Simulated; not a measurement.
# CHB (singlet): wave-function methods side by side at scale of all distances = 2.411, 6-31G

Aim: climb from Hartree-Fock through coupled cluster and multireference methods for CHB (singlet) at one geometry and basis, and see what each rung misses.

Computed with an electronic-structure code, Gaussian basis. Level: 6-31G, core rule «outside noble gas», up to 2 orbitals frozen.

The runs, in order: UHF; CCSD(T) on RHF; CCSD(T) on UHF; BCCD(T) on RHF; CISD; CCSDT(Q) on RHF; CCSDT(Q) on UHF; CISDTQ; CCSDTQ on RHF; CCSDTQ on UHF; CASSCF and MRCISD+Q, 2 electrons in 2 orbitals; CASSCF and NEVPT2, 2 electrons in 2 orbitals; CASSCF and MRCISD+Q, 8 electrons in 9 orbitals; CASSCF and NEVPT2, 8 electrons in 9 orbitals; Full CI; Full CI in the symmetry of the determinant.

18 further runs of the same task are left out: 2 for a mislabelled method, 1 for a known fault of the program, 14 that didn't finish, 1 set aside as unsound or not needed.

### Step 1. The geometry

The geometry derives from a PBE0/def2-TZVP stationary point (not a proven minimum). All distances are scaled together.

3 atoms, charge 0, spin multiplicity 1.

Atoms are counted from 1 here; the program's logs count them from 0.

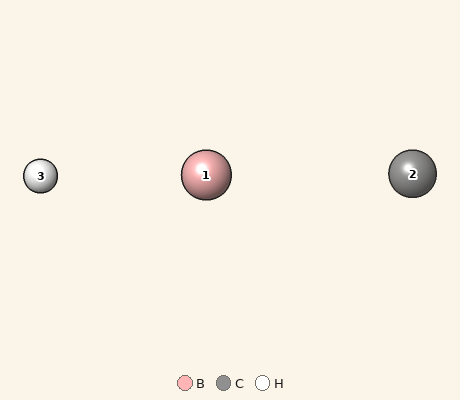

The structure; boron pink, carbon grey, hydrogen white; atoms are numbered from 1 in the order of the file.

In the tables R marks a restricted determinant and U an unrestricted one; 'pair' is the active space of 2 electrons in 2 orbitals; 'valence' is the active space of 8 electrons in 9 orbitals; energies count from the table's Hartree-Fock row.

### Step 2. UHF

Input file in.yaml:

```yaml
crystal:
  periodic: [false, false, false]
  atoms:
    - {symbol: B, position_ang: [0.000000, 0.000000, 0.230669]}
    - {symbol: C, position_ang: [0.000000, 0.000000, -3.299413]}
    - {symbol: H, position_ang: [0.000000, 0.000000, 3.068744]}
basis:
  gaussian: {orbitals: 6-31G}
magnetization: {spin_polarized: true, initial_magnetization: 0}
hamiltonian: {xc: hf}
output: {orbitals: {seedname: orbitals}}
```

On the command line:

```sh
$ dft run in.yaml --threads 1 --pin off --events-out ev --progress --plain --max-ram 2393MiB
```

The log of the run (excerpt; [...] marks lines left out):

```text
Functional definition: HF
  name "HF"
  cite "Fock, Z. Phys. 61, 126 (1930) doi:10.1007/BF01340294"
  parent pbe
[...]
285 factors; integrals over basis functions are off by at most 2.5e-4 eV
[...]
mean field -1706.04868412 eV, -62.6961327401 hartree, gradient 9.4e-7 eV, S^2 2.013343; 18 other end points of the search recorded, 0 dependent functions left out
reference -1706.04868412 eV, -62.6961327401 hartree; 6, 6 occupied and 14, 14 virtual orbitals, 285 factors
Total energy: -1706.04868412 eV, -62.6961327401 hartree
```

Wall time 0.63 s (1 thread of Arm Neoverse V1, shared host).

From the report: ⟨S²⟩ of the determinant 2.013 (pure singlet: 0.00). The determinant is far from a pure spin state, so its energy mixes those of several spin states (harmless only where they are near-degenerate, as at dissociation).

The unrestricted solution breaks the spin symmetry, so the restricted determinant is unstable here.

### Step 3. CCSD(T) on RHF

Changes to in.yaml since step 2:

```diff
@@ -8,4 +8,4 @@
   gaussian: {orbitals: 6-31G}
-magnetization: {spin_polarized: true, initial_magnetization: 0}
-hamiltonian: {xc: hf}
-output: {orbitals: {seedname: orbitals}}
+magnetization: {spin_polarized: false}
+correlation: {method: ccsd_t, electrons: outside_noble_gas}
+output: {forces: true}
```

Launched as before.

The log of the run (excerpt; [...] marks lines left out):

```text
Functional definition: HF
  name "HF"
  cite "Fock, Z. Phys. 61, 126 (1930) doi:10.1007/BF01340294"
  parent pbe
[...]
285 factors; integrals over basis functions are off by at most 2.5e-4 eV
[...]
mean field -1701.66197704 eV, -62.5349242283 hartree, gradient 9.1e-9 eV, S^2 0.000000; 11 other end points of the search recorded, 0 dependent functions left out; unrestricted orbitals would lower it
determinant -1701.66197704 eV, -62.5349242283 hartree, with singles and doubles -1706.74784540 eV, -62.7218264434 hartree
[...]
WARN: these amplitudes may be one of several solutions (largest doubles amplitude 0.49, level shift 1.58 eV)
[...]
WARN: in the space of 8 natural orbitals, full CI finds another state of this spin 1.008 eV below this run's state, or below the method's energy where it doesn't find this run's state
[...]
Total energy: -1706.97050791 eV, -62.7300091396 hartree
Atom 0 at     0.000000     0.000000     0.230669 Å, force     0.000000     0.000000     0.537658 eV/Å
Atom 1 at     0.000000     0.000000    -3.299413 Å, force    -0.000000     0.000000     0.138497 eV/Å
Atom 2 at     0.000000     0.000000     3.068744 Å, force    -0.000000     0.000000    -0.676156 eV/Å
Dipole moment:    -0.000000    -0.000000    -0.086578 e Å
```

Wall time 1.6 s (1 thread of Arm Neoverse V1, shared host).

From the report: correlation -5.3085 eV; T1 0.063; largest double amplitude 0.49. The report flags that the cluster equations may have other roots.

### Step 4. CCSD(T) on UHF

Changes to in.yaml since step 3:

```diff
@@ -8,3 +8,3 @@
   gaussian: {orbitals: 6-31G}
-magnetization: {spin_polarized: false}
+magnetization: {spin_polarized: true, initial_magnetization: 0}
 correlation: {method: ccsd_t, electrons: outside_noble_gas}
```

The command is unchanged.

The log of the run (excerpt; [...] marks lines left out):

```text
Functional definition: HF
  name "HF"
  cite "Fock, Z. Phys. 61, 126 (1930) doi:10.1007/BF01340294"
  parent pbe
[...]
285 factors; integrals over basis functions are off by at most 2.5e-4 eV
[...]
mean field -1706.04868412 eV, -62.6961327401 hartree, gradient 8.7e-10 eV, S^2 2.013343; 39 other end points of the search recorded, 0 dependent functions left out
[...]
perturbative correction -0.02021261 eV, -0.0007427996 hartree
[...]
Total energy: -1708.23043237 eV, -62.7763105094 hartree
Atom 0 at     0.000000     0.000000     0.230669 Å, force    -0.000000     0.000000    -0.031357 eV/Å
Atom 1 at     0.000000     0.000000    -3.299413 Å, force     0.000000    -0.000000     0.031643 eV/Å
Atom 2 at     0.000000     0.000000     3.068744 Å, force     0.000000     0.000000    -0.000286 eV/Å
Dipole moment:    -0.000000     0.000000    -0.028907 e Å
```

Run time: 10 s. Hardware: 1 thread of Arm Neoverse V1, shared host.

From the report: ⟨S²⟩ of the determinant 2.013 (pure singlet: 0.00); correlation -2.1817 eV; T1 0.011; largest double amplitude 0.13. The determinant is far from a pure spin state, so its energy mixes those of several spin states (harmless only where they are near-degenerate, as at dissociation).

### Step 5. BCCD(T) on RHF

Changes to in.yaml since step 4:

```diff
@@ -8,4 +8,3 @@
   gaussian: {orbitals: 6-31G}
-magnetization: {spin_polarized: true, initial_magnetization: 0}
-correlation: {method: ccsd_t, electrons: outside_noble_gas}
-output: {forces: true}
+magnetization: {spin_polarized: false}
+correlation: {method: bccd_t, electrons: outside_noble_gas}
```

Same command.

The log of the run (excerpt; [...] marks lines left out):

```text
Functional definition: HF
  name "HF"
  cite "Fock, Z. Phys. 61, 126 (1930) doi:10.1007/BF01340294"
  parent pbe
[...]
285 factors; integrals over basis functions are off by at most 2.5e-4 eV
[...]
mean field -1701.66197704 eV, -62.5349242283 hartree, gradient 9.1e-9 eV, S^2 0.000000; 11 other end points of the search recorded, 0 dependent functions left out; unrestricted orbitals would lower it
determinant -1701.66197704 eV, -62.5349242283 hartree, with singles and doubles -1706.74784540 eV, -62.7218264434 hartree
[...]
second order -2.85880862 eV of doubles, -0.00000000 eV of singles
cycle   1  -5.22371099 eV  change   -7.3e-2 eV  update   1.1e-1
[...]
cycle  25  -5.14604648 eV  change   -4.5e-6 eV  update   7.7e-6
perturbative correction -0.14571420 eV, -0.0053548981 hartree
WARN: these amplitudes may be one of several solutions (largest doubles amplitude 0.49, level shift 1.58 eV)
WARN: in the space of 8 natural orbitals, full CI finds another state of this spin 0.992 eV below this run's state, or below the method's energy where it doesn't find this run's state
Total energy: -1706.95373772 eV, -62.7293928463 hartree
```

Run time: 1.3 s. Hardware: 1 thread of Arm Neoverse V1, shared host.

From the report: correlation -5.2918 eV; largest double amplitude 0.49. The report flags that the cluster equations may have other roots.

### Step 6. CISD

Changes to in.yaml since step 5:

```diff
@@ -8,3 +8,2 @@
   gaussian: {orbitals: 6-31G}
-magnetization: {spin_polarized: false}
-correlation: {method: bccd_t, electrons: outside_noble_gas}
+correlation: {active_space: {ras: {orbitals: [4, 0, 14], electrons: 8, max_holes: 2, max_particles: 2}, fixed_orbitals: true}}
```

The command is unchanged.

The log of the run (excerpt; [...] marks lines left out):

```text
Functional definition: HF
  name "HF"
  cite "Fock, Z. Phys. 61, 126 (1930) doi:10.1007/BF01340294"
  parent pbe
[...]
285 factors; integrals over basis functions are off by at most 2.5e-4 eV
[...]
mean field -1701.66197704 eV, -62.5349242283 hartree, gradient 9.1e-9 eV, S^2 0.000000; 11 other end points of the search recorded, 0 dependent functions left out
reference -1701.66197704 eV, -62.5349242283 hartree; 6, 6 occupied and 14, 14 virtual orbitals, 285 factors
state -1705.94438234 eV, -62.6922997203 hartree
Total energy: -1705.94438234 eV, -62.6922997203 hartree
```

Wall time 0.42 s (1 thread of Arm Neoverse V1, shared host).

From the report: 1,347 determinants.

### Step 7. CCSDT(Q) on RHF

Changes to in.yaml since step 6:

```diff
@@ -8,2 +8,3 @@
   gaussian: {orbitals: 6-31G}
-correlation: {active_space: {ras: {orbitals: [4, 0, 14], electrons: 8, max_holes: 2, max_particles: 2}, fixed_orbitals: true}}
+magnetization: {spin_polarized: false}
+correlation: {method: ccsdt_q, electrons: outside_noble_gas}
```

Same command.

The log of the run:

```text
Functional definition: HF
  name "HF"
  cite "Fock, Z. Phys. 61, 126 (1930) doi:10.1007/BF01340294"
  parent pbe
  exchange = exact_x
  correlation = 0
437 factors; integrals over basis functions are off by at most 7.8e-8 eV
mean field evaluation 1: about -1698.9120 eV, gradient 1.5e1 eV
mean field evaluation 2: about -1698.9125 eV, gradient 1.5e1 eV
mean field evaluation 4: about -1701.6025 eV, gradient 1.6e0 eV
mean field evaluation 8: about -1701.6240 eV, gradient 1.3e-5 eV
mean field evaluation 16: about -1701.6269 eV, gradient 1.3e-1 eV
mean field evaluation 32: about -1701.6619 eV, gradient 7.7e-9 eV
mean field evaluation 64: about -1701.6619 eV, gradient 2.1e-4 eV
mean field evaluation 96: about -1694.2056 eV, gradient 1.7e-6 eV
mean field evaluation 128: about -1701.6619 eV, gradient 2.9e-2 eV
mean field evaluation 160: about -1691.6541 eV, gradient 1.8e1 eV
mean field evaluation 192: about -1690.9084 eV, gradient 2.2e1 eV
mean field evaluation 224: about -1701.6240 eV, gradient 1.2e-6 eV
mean field -1701.66194878 eV, -62.5349231897 hartree, gradient 9.0e-9 eV, S^2 0.000000; 11 other end points of the search recorded, 0 dependent functions left out; unrestricted orbitals would lower it
determinant -1701.66194878 eV, -62.5349231897 hartree, with singles and doubles -1706.74784572 eV, -62.7218264549 hartree
determinant -1701.62399104 eV, -62.5335282686 hartree, with singles and doubles -1706.61257131 eV, -62.7168552120 hartree
determinant -1694.20560893 eV, -62.2609077545 hartree, with singles and doubles -1699.59222646 eV, -62.4588622973 hartree
determinant -1701.66194878 eV, -62.5349231897 hartree, with singles and doubles -1706.81241346 eV, -62.7241992756 hartree
determinant -1701.62399104 eV, -62.5335282686 hartree, with singles and doubles -1706.65669632 eV, -62.7184767764 hartree
[... 10 lines left out ...]
unrestricted determinant -1706.04875876 eV, -62.6961354831 hartree, S^2 2.0133
2 core orbitals not correlated: weight in the atoms' cores, before any rotation towards them, 1.000 or more for the frozen orbitals, at most 0.000 for the correlated occupied ones
[... 1 line left out ...]
second order -2.85886629 eV of doubles, -0.00000000 eV of singles
[... 332 lines left out ...]
the amplitudes didn't converge, or were refused; trying again from the screening CCSD amplitudes
[... 330 lines left out ...]
Error: not converged in 300 cycles: update norm 8.785e-5, energy change 1.340e-5 eV, smallest ratio of the change in the update to the step in singles and doubles: 1.4e-2
```

Wall time 8 s (1 thread of Arm Neoverse V1, shared host).

The run did not converge; it gives no energy for the table.

### Step 8. CCSDT(Q) on UHF

Changes to in.yaml since step 7:

```diff
@@ -8,3 +8,3 @@
   gaussian: {orbitals: 6-31G}
-magnetization: {spin_polarized: false}
+magnetization: {spin_polarized: true, initial_magnetization: 0}
 correlation: {method: ccsdt_q, electrons: outside_noble_gas}
```

Launched as before.

The log of the run (excerpt; [...] marks lines left out):

```text
Functional definition: HF
  name "HF"
  cite "Fock, Z. Phys. 61, 126 (1930) doi:10.1007/BF01340294"
  parent pbe
[...]
437 factors; integrals over basis functions are off by at most 7.8e-8 eV
[...]
mean field -1706.04875876 eV, -62.6961354832 hartree, gradient 1.4e-8 eV, S^2 2.013337; 39 other end points of the search recorded, 0 dependent functions left out
[...]
reference -1706.04875876 eV, -62.6961354832 hartree; 4, 4 occupied and 14, 14 virtual orbitals, 437 factors
second order -1.26851122 eV of doubles, -0.00000000 eV of singles
cycle   1  -1.75478008 eV  change   -4.9e-1 eV  update   7.5e-2
[...]
cycle 234  -2.20056172 eV  change   -7.9e-8 eV  update   6.6e-7
perturbative correction -0.00661814 eV, -0.0002432122 hartree
Total energy: -1708.25593862 eV, -62.7772478470 hartree
```

It took 22 s on 1 thread of Arm Neoverse V1, shared host.

From the report: ⟨S²⟩ of the determinant 2.013 (pure singlet: 0.00); correlation -2.2072 eV; T1 0.015; largest double amplitude 0.26. The determinant is far from a pure spin state, so its energy mixes those of several spin states (harmless only where they are near-degenerate, as at dissociation).

### Step 9. CISDTQ

Changes to in.yaml since step 8:

```diff
@@ -8,3 +8,2 @@
   gaussian: {orbitals: 6-31G}
-magnetization: {spin_polarized: true, initial_magnetization: 0}
-correlation: {method: ccsdt_q, electrons: outside_noble_gas}
+correlation: {active_space: {ras: {orbitals: [4, 0, 14], electrons: 8, max_holes: 4, max_particles: 4}, fixed_orbitals: true}}
```

Same command.

The log of the run (excerpt; [...] marks lines left out):

```text
Functional definition: HF
  name "HF"
  cite "Fock, Z. Phys. 61, 126 (1930) doi:10.1007/BF01340294"
  parent pbe
[...]
285 factors; integrals over basis functions are off by at most 2.5e-4 eV
[...]
mean field -1701.66197704 eV, -62.5349242283 hartree, gradient 9.1e-9 eV, S^2 0.000000; 11 other end points of the search recorded, 0 dependent functions left out
reference -1701.66197704 eV, -62.5349242283 hartree; 6, 6 occupied and 14, 14 virtual orbitals, 285 factors
state -1707.97579025 eV, -62.7669525841 hartree
Total energy: -1707.97579025 eV, -62.7669525841 hartree
```

Run time: 3.6 s. Hardware: 1 thread of Arm Neoverse V1, shared host.

From the report: 135,226 determinants.

### Step 10. CCSDTQ on RHF

Changes to in.yaml since step 9:

```diff
@@ -8,2 +8,3 @@
   gaussian: {orbitals: 6-31G}
-correlation: {active_space: {ras: {orbitals: [4, 0, 14], electrons: 8, max_holes: 4, max_particles: 4}, fixed_orbitals: true}}
+magnetization: {spin_polarized: false}
+correlation: {method: ccsdtq, electrons: outside_noble_gas}
```

Launched as before.

The log of the run:

```text
Functional definition: HF
  name "HF"
  cite "Fock, Z. Phys. 61, 126 (1930) doi:10.1007/BF01340294"
  parent pbe
  exchange = exact_x
  correlation = 0
437 factors; integrals over basis functions are off by at most 7.8e-8 eV
mean field evaluation 1: about -1698.9120 eV, gradient 1.5e1 eV
mean field evaluation 2: about -1698.9125 eV, gradient 1.5e1 eV
mean field evaluation 4: about -1701.6025 eV, gradient 1.6e0 eV
mean field evaluation 8: about -1701.6240 eV, gradient 1.3e-5 eV
mean field evaluation 16: about -1701.6269 eV, gradient 1.3e-1 eV
mean field evaluation 32: about -1701.6619 eV, gradient 7.7e-9 eV
mean field evaluation 64: about -1701.6619 eV, gradient 2.1e-4 eV
mean field evaluation 96: about -1694.2056 eV, gradient 1.7e-6 eV
mean field evaluation 128: about -1701.6619 eV, gradient 2.9e-2 eV
mean field evaluation 160: about -1691.6541 eV, gradient 1.8e1 eV
mean field evaluation 192: about -1690.9084 eV, gradient 2.2e1 eV
mean field evaluation 224: about -1701.6240 eV, gradient 1.2e-6 eV
mean field -1701.66194878 eV, -62.5349231897 hartree, gradient 9.0e-9 eV, S^2 0.000000; 11 other end points of the search recorded, 0 dependent functions left out; unrestricted orbitals would lower it
determinant -1701.66194878 eV, -62.5349231897 hartree, with singles and doubles -1706.74784572 eV, -62.7218264549 hartree
determinant -1701.62399104 eV, -62.5335282686 hartree, with singles and doubles -1706.61257131 eV, -62.7168552120 hartree
determinant -1694.20560893 eV, -62.2609077545 hartree, with singles and doubles -1699.59222646 eV, -62.4588622973 hartree
determinant -1701.66194878 eV, -62.5349231897 hartree, with singles and doubles -1706.81241346 eV, -62.7241992756 hartree
determinant -1701.62399104 eV, -62.5335282686 hartree, with singles and doubles -1706.65669632 eV, -62.7184767764 hartree
[... 10 lines left out ...]
unrestricted determinant -1706.04875876 eV, -62.6961354831 hartree, S^2 2.0133
2 core orbitals not correlated: weight in the atoms' cores, before any rotation towards them, 1.000 or more for the frozen orbitals, at most 0.000 for the correlated occupied ones
[... 1 line left out ...]
second order -2.85886629 eV of doubles, -0.00000000 eV of singles
[... 333 lines left out ...]
the amplitudes didn't converge, or were refused; trying again from the screening CCSD amplitudes
[... 398 lines left out ...]
Error: not converged in 300 cycles: update norm 9.303e-2, energy change -1.285e-4 eV
```

Wall time 2.8 min (1 thread of Arm Neoverse V1, shared host).

The run did not converge; it gives no energy for the table.

(Part 1 of 2 ends here.)
